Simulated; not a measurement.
**InGaP2: density, localisation and related maps**

```
In Ga P
1.0
     4.05334    0.00000    0.00000
    -2.02667    3.51029    0.00000
     0.00000    0.00000   19.93598
In Ga P
3 3 6
Direct
  0.33333 0.66667 0.16719
  0.00000 0.00000 0.50053
  0.66667 0.33333 0.83386
  0.00000 0.00000 0.00022
  0.66667 0.33333 0.33355
  0.33333 0.66667 0.66689
  0.00000 0.00000 0.11949
  0.66667 0.33333 0.45282
  0.33333 0.66667 0.78616
  0.33333 0.66667 0.29643
  0.00000 0.00000 0.62976
  0.66667 0.33333 0.96310
```

Space group R3m; a structure from a database of computed crystals, not necessarily the ambient phase.

Method: DFT PBE, scalar-relativistic, plane waves, PAW.

The density is the valence pseudo-density of a PAW calculation; it isn't the true density close to the nuclei.

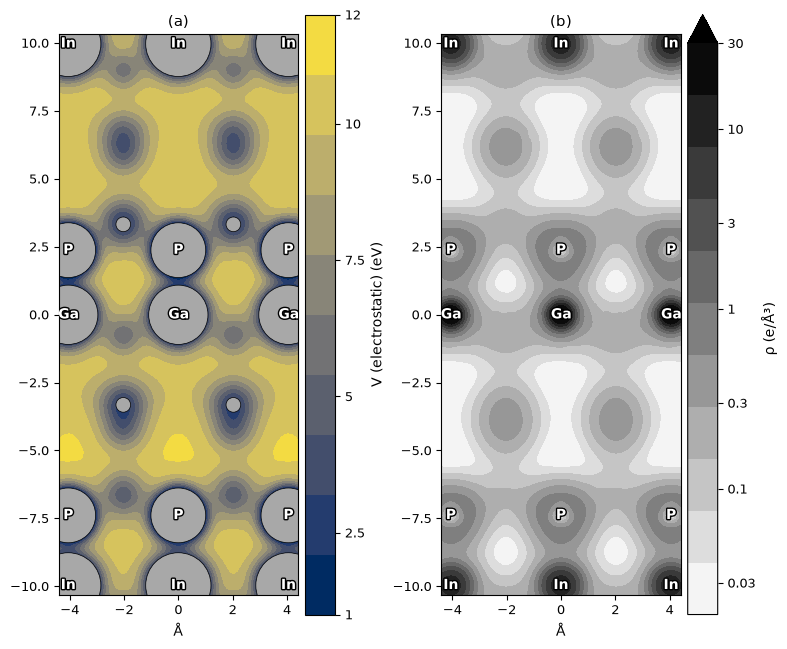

Figure 1. (a) electrostatic potential (local pseudopotential plus Hartree) felt by an electron; (b) valence pseudo-density on the (010) plane of the conventional cell. Grey discs cover the atomic cores in the potential map.

Q: Interpret the plot.

A: The section cuts through In, Ga and P sites.
Ga–P (2.38 Å): the density is about 0.53 e/Å³ at the midpoint.
In–P (2.58 Å): ρ is about 0.43 e/Å³ halfway.
Between the atoms the lowest density in this plane is 0.01 e/Å³.
Outside the cores the potential energy rises away from the atoms and is highest about 2.4 Å from the nearest atoms; its zero is arbitrary.

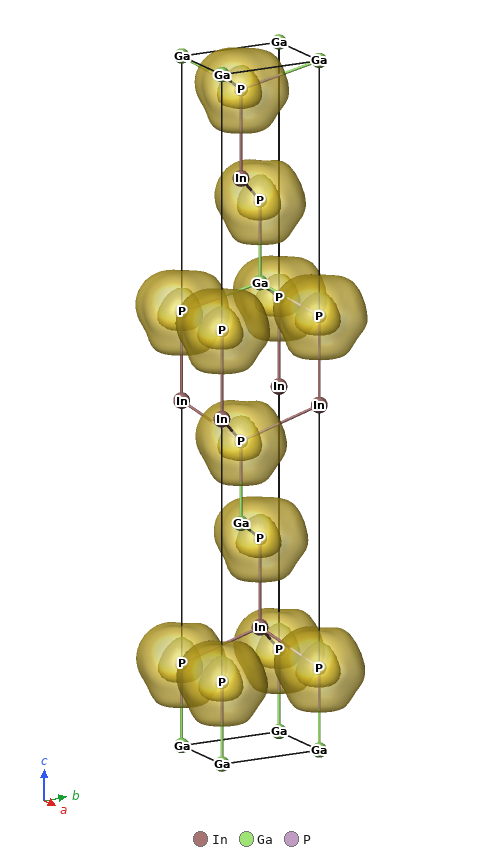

Figure 2. Isosurface of the ELF at 0.65 (yellow), seen slightly off an axis. Only the valence region is drawn (cores and ρ < 0.01 e/Å³ removed). Sticks mark near contacts.

Q: What do the ELF domains correspond to?

A: The surface consists of six regions on P in which the atom's valence shell and bonds are merged, counted in one cell of 12 atoms. Regions shared between cells count once. Along the contacts the grid gives the following. Ga–P (2.38 Å): the ELF peaks at about 0.90 between the atoms, as expected for a shared electron pair. In–P (2.53 Å): the ELF peaks at about 0.90 in the valence shell of P, 0.9 Å from its nucleus, and is about 0.55 at the midpoint.

Q: Does the calculation make it a metal, or give it a gap?

A: It is gapped, with a Kohn–Sham gap of 0.53 eV on the k-point mesh, an upper bound to the gap of this method.

Timing: the PBE single point behind this (4 atoms in its input) took 41 s (wall time) on one thread of AMD EPYC 7R43 (Zen 3), with a peak memory of 0.63 GiB. Launch command: `dft run input.yaml --threads 1 --pin off --max-ram 2048MiB --backend cpu --events-out ev --progress --plain --runs-dir out`. The host was shared, so the time is rough. The program was a development build.
